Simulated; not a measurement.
# A hop: V_Rb in RbMgF₃

A Rb vacancy in RbMgF₃ (Pm3̄m), in a supercell of 40 atoms with charge −1. A path for a Rb atom between two relaxed sites was found by the nudged elastic band method with five images, the highest of which climbs to the saddle (r²SCAN). Points are images; the line only guides the eye.

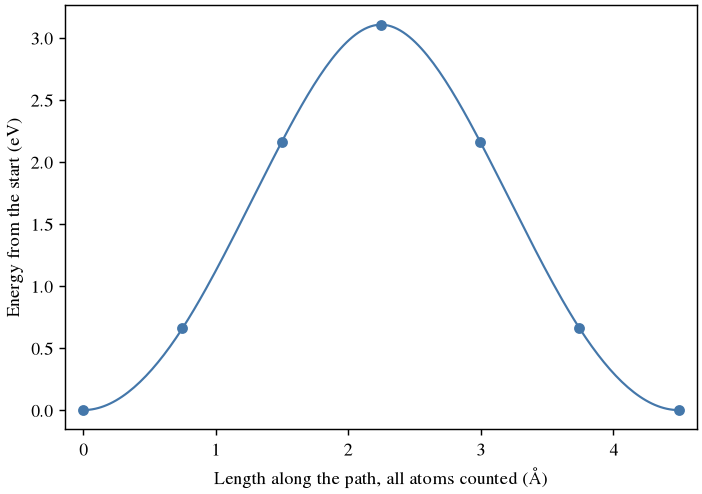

The barrier is 3.11 eV, the same both ways to within 0.01 eV. At the highest image the moving Rb atom is 2.41 Å from its nearest neighbour, an F atom, against 2.87 Å at the start. With an assumed attempt frequency of 10¹³ per second, that means practically no hops at 400 K. No image-charge correction is applied; it largely cancels along a path at fixed charge. The host's structure is taken as given; whether RbMgF₃ has it at room conditions isn't tested.

Values given without a source come from calculations.

Run time: 4.7 min on 4 threads of Arm Neoverse V1, shared host (nudged elastic band, r2SCAN, Rb7Mg8F24, 39 atoms, charge -1, k-mesh 1×1×1, cutoff 500 eV).
